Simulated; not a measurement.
# Magnetic orders of KVF₃

KVF₃, cubic, space group Pm3̄m (No. 221), a = 4.131 Å. Several collinear patterns were run to self-consistency, and a Heisenberg model was made from the exchange couplings of one of them. Level: PBEsol+U, with U = 3.2 eV on V d.

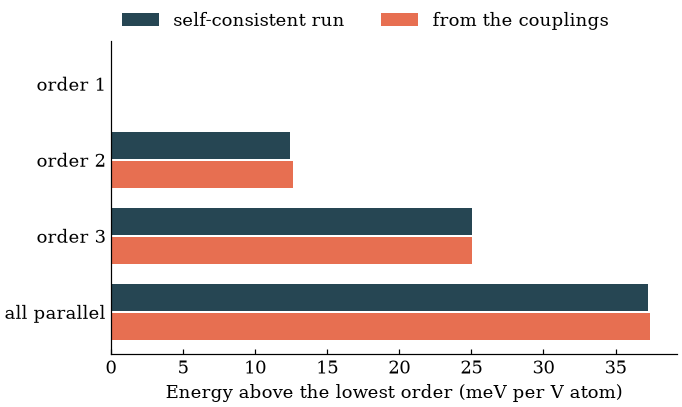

The table tells how many V neighbours at a given distance are antiparallel, for the strongest couplings that tell these orders apart (J in meV). Turning one neighbour from parallel to antiparallel adds 2J to the energy per atom.

| order | of 6 at 4.13 Å (J = −3.12) | of 12 at 5.84 Å (J = 0.01) | self-consistent (meV) | from couplings (meV) |
| --- | --- | --- | --- | --- |
| order 1 | 6 | 0 | 0.00 | 0.00 |
| order 2 | 4 | 8 | 12.4 | 12.6 |
| order 3 | 2 | 8 | 25.0 | 25.1 |
| all parallel | 0 | 0 | 37.2 | 37.4 |

Of the four collinear orders, order 1 is lowest, 12.4 meV under order 2. By the couplings that comes mainly from the neighbours at 4.13 Å, of which 6 point the other way in order 1 and 4 in order 2. The parallel order costs the most, 37.2 meV. Other patterns weren't tried. The couplings were taken from small rotations of the moments in the lowest state alone, yet they place the other orders to within 0.18 meV. Whether the real crystal orders in this way isn't compared here.

Unless a measurement is named, the values are calculated.

Measured cost of the runs behind these results (PBEsol+U, spin-polarised, KVF3, cutoff 420 eV), all on 4 threads of Arm Neoverse V2, shared host:

| run | atoms | k-mesh | wall time |
| --- | --- | --- | --- |
| SCF | 5 | 8×8×8 | 4.2 s |
| SCF | 10 | 4×8×8 | 3.6 s |
| SCF | 10 | 8×4×8 | 8 s |
| SCF | 10 | 8×8×4 | 7.7 s |
| SCF, exchange couplings and bands, from a saved state | 10 | 4×8×8 | 3.6 min |

Each time is that of one step. Some steps read the files of earlier runs, which need not all be listed here.
